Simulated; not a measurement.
# Optical spectrum of GaO (model structure), level by level, part 2 of 2

How far do the settings move the optical read-outs of GaO (model structure)? The cell was made here by substitution or stacking, whether or not such a phase is known. The cell given below was relaxed beforehand with the program.

DFT, PBE, plane-wave PAW, default files, scalar-relativistic, independent-particle optical response without local fields.

So far. Step 5 (Functional r2SCAN): The static polarisability goes from 2.50 to 2.16 Å, the least direct gap goes from 2.18 to 2.66 eV, the onset goes from 3.11 to 3.50 eV and the strongest peak goes from 3.76 to 4.16 eV, at 2.1 times the base run's time. Step 6 (Sum at the mesh points, 29×29×1): The static polarisability stays at 2.50 Å and the least direct gap stays at 2.18 eV, in 61 % of the base run's time.

## (7) Functional LDA

The cell stays as it is, so only the potential changes with the functional.

This step: DFT, LDA, plane-wave PAW, default files, scalar-relativistic, independent-particle optical response without local fields.

File input.yaml:

```yaml
crystal:
  lattice:
    - [3.0992659771, 0.0, 0.0]
    - [4.6488989657, 2.6840430693, 0.0]
    - [0.0, 0.0, 31.661982814]
  atoms:
    - { symbol: Ga, position: [0.0, 0.0, 0.3656518368] }
    - { symbol: Ga, position: [0.0, 0.0, 0.2865498943] }
    - { symbol: O, position: [0.0, 0.6666666667, 0.3887816234] }
    - { symbol: O, position: [0.0, 0.6666666667, 0.2634201076] }
  periodic: [true, true, false]
kpoints:
  mp_grid: { grid: [17, 17, 1] }
scf:
  occupations: { method: fixed }
hamiltonian:
  xc: lda
  pseudopotentials: { kind: paw }
output:
  optics:
    e_range: [0, 12]
    de: 0.05
    sigma: 0.05
    nscf_kmesh: { grid: [29, 29, 1] }
    bands: { spectra_wanted_up_to: 12 }
```

Started as:

```
dft run input.yaml --threads 4 --pin off --max-ram 8192MiB --backend cpu --events-out ev --progress --plain --runs-dir out
```

Numbers of over 12 decimals in the logs are rounded to 6 here.

The log of the run:

```text
[...]
Crystal: 4 atoms, lattice volume = 263.382 Å³
Basis set: ecut = 420 eV, 5109 PW (Γ)
Bands: 23, of which v1, the nominal top of the filled ones, is band 19 counted from 1 (18 counted from 0)
[...]
k-points: 33 of 289 (time reversal used)
[...]
SCF 1 converged in 10 iterations: F = -8525.187527 eV  dr2 = 2.43e-12
[...]
SCF converged after 10 iterations
Free energy (F): -8525.187527 eV
[...]
Fermi energy:    -7.302793 eV
[...]
(head of the table of spectra)
# eps_inf(xx yy zz) = 2.008928 2.008928 1.996011
# eps_inf_bands = all
# eps_inf_summed_bands(xx yy zz) = 1.967631 1.967631 1.947661
# eps_inf_completed(xx yy zz) = 2.008928 2.008928 1.996011
# k_sum = mesh_cells
# eps2_relative_error = 0.0102
# eps_inf_relative_error = 0.0040
# f_sum_n_eff(xx yy zz) = 11.673644 11.673644 10.473758 of n_electrons = 38.000000
# f_sum_n_eff_momentum_only(xx yy zz) = 11.670544 11.670544 10.444345
# n_bands = 45
# n_bands_set_by = photon_energy
# valid_up_to_ev = 16.248457
# evaluated_top_ev = 38.400000
# all_electron_strengths = true
# band_completion = completed
# lanczos_steps = 9
# wanted_up_to_ev = 12.000000
# change_inside_cells = 0.0005 (estimated)
```

Run time: 49 s. Hardware: 4 threads of Intel Xeon 6975P-C (Granite Rapids), shared host; peak memory 1.9 GiB.

This step gave:

```
static polarisability along x                         : 2.542 Å
onset (0.5 % absorbance, or the direct gap if higher) : 3.100 eV
strongest absorbance peak                             : 3.785 eV
peak absorbance                                       : 18.51 %
least direct gap on the mesh                          : 2.081 eV
bands summed                                          : 45
spectra valid up to                                   : 16.25 eV
program's estimate of the k-sum error in Im epsilon   : 1 %
electrons in the f-sum                                : 11.67
```

The absorbance of the free sheet has structure finer than the step of the table below, so its rows give means over 0.5 eV, whole bins alone (the curve runs from 0 to 12 eV). Peaks (eV: height): base run 3.75: 18.7, 6.30: 12.8, 8.40: 14.2, 10.30: 12.1, 11.30: 13.8, 11.55: 15.6; functional LDA 3.80: 18.2, 6.25: 13.3, 8.25: 15.1, 10.40: 12.3, 11.15: 12.5, 11.65: 15.8.

The runs together. The absorbance of the free sheet by photon energy; means over each step:

```csv
photon energy (eV),base run (%),functional LDA (%)
2.5,0,0
3.0,1.19,1.36
3.5,9.79,9.69
4.0,9.62,9.77
4.5,4.56,4.49
5.0,3.51,3.62
5.5,4.03,4.19
6.0,9.05,8.91
6.5,10.9,11.5
7.0,10.5,10.9
7.5,10.2,10.9
8.0,11.8,13.0
8.5,11.2,10.3
9.0,6.78,6.70
9.5,7.92,8.57
10.0,11.2,10.5
10.5,10.4,11.4
11.0,9.13,9.92
11.5,12.7,13.1
```

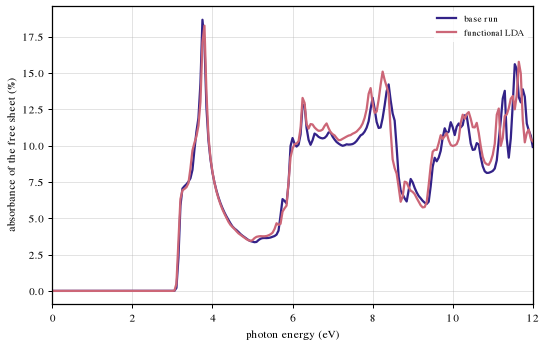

Absorbance of the free sheet, plotted against photon energy.

The static polarisability goes from 2.50 to 2.54 Å, the least direct gap goes from 2.18 to 2.08 eV, the onset goes from 3.11 to 3.10 eV and the strongest peak goes from 3.76 to 3.78 eV, in 78 % of the base run's time.

## (8) Cost and result

Missteps, static runs and runs along another axis are left out of this table.

Times are for 4 threads of Intel Xeon 6975P-C (Granite Rapids), shared host. The runs compared:

```csv
no.,run,static polarisability along x (Å),least direct gap on the mesh (eV),time,memory (GiB)
1,spectrum,2.501,2.181,63 s,1.9
2,spin-orbit coupling,2.501,2.181,11 min,5.0
3,functional r2SCAN,2.159,2.659,2.3 min,2.8
4,"sum at the mesh points, 29×29×1 (k not converged)",2.501,2.181,38 s,1.5
5,functional LDA,2.542,2.081,49 s,1.9
```

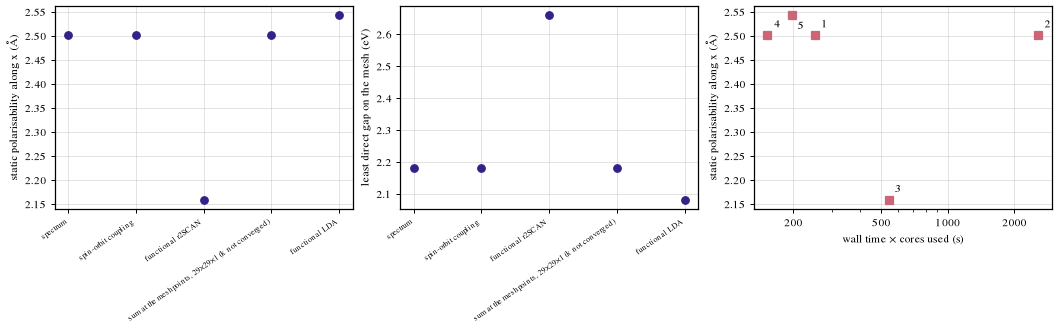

The series as plots; the last panel sets the first result against cost, with the runs numbered as in the table.

## (9) What came out

```json
{"static polarisability along x": "2.50 Å", "onset (0.5 % absorbance, or the direct gap if higher)": "3.11 eV", "strongest absorbance peak": "3.76 eV", "peak absorbance": "18.8 %"}
```

**Reading.** The static polarisability, missteps apart, moves most in “functional r2SCAN” (-14 %) and “functional LDA” (+2 %). It changes by under 1 % in “spin-orbit coupling” and “sum at the mesh points, 29×29×1”. The absorbance passes 0.5 % only at 3.11 eV, 0.93 eV above the least direct gap: the lowest transitions are weak or forbidden for this polarisation, or few states take part. Across the runs of step 8 the static polarisability along x runs from 2.16 Å (functional r2SCAN) to 2.54 Å (functional LDA), while the wall time spans a factor of 17. Excitons and phonon-assisted transitions are missing, and so are local fields; PBE gaps are as a rule too small, which pulls the onset down and the polarisability up. In the base run ε includes the program's bounded estimate of what the bands above those summed add. In the base run the cell is 31.7 Å high, and the in-plane polarisability is (ε − 1) times that height over 4π; a run in another cell uses its own height. Besides steps told in other documents, this task had 1 step that the program refused or didn't finish; those not told in a step above aren't shown.

[Logs are printed without paths, hosts, clocks, repeated set-up lines and the standing remarks that a program may print on its own settings, such as how far it seeks lower states.]

[Hosts, paths, dates, database ids (printed as entryN), source tags and the programs' standing remarks are cut or masked in the printed files.]
